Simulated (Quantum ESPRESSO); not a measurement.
# Energy along a hop: V_O in Al₂O₃

An O vacancy in Al₂O₃ (R3̄c), in a supercell of 80 atoms. A path for an O atom between two relaxed sites was found by the nudged elastic band method with three images, the highest of which climbs to the saddle (PBEsol, Quantum ESPRESSO). Points are images; the line only guides the eye.

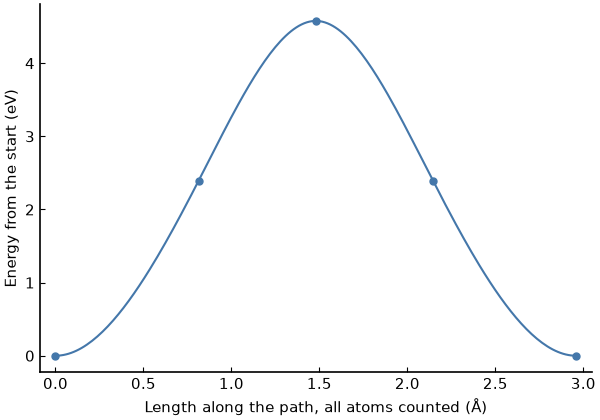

The barrier is 4.58 eV, the same both ways to within 0.01 eV. With an assumed attempt frequency of 10¹³ per second, that means practically no hops at 800 K.

Values given without a source come from calculations.

The run (Quantum ESPRESSO's neb.x, nudged elastic band, PBEsol, Al32O47, 79 atoms, cutoff 489.8 eV) took 32 min on 4 MPI ranks of Intel Xeon Platinum 8259CL at 2.50GHz (Skylake/Cascade Lake), shared host.

[This study's Quantum ESPRESSO runs used version 7.5.]
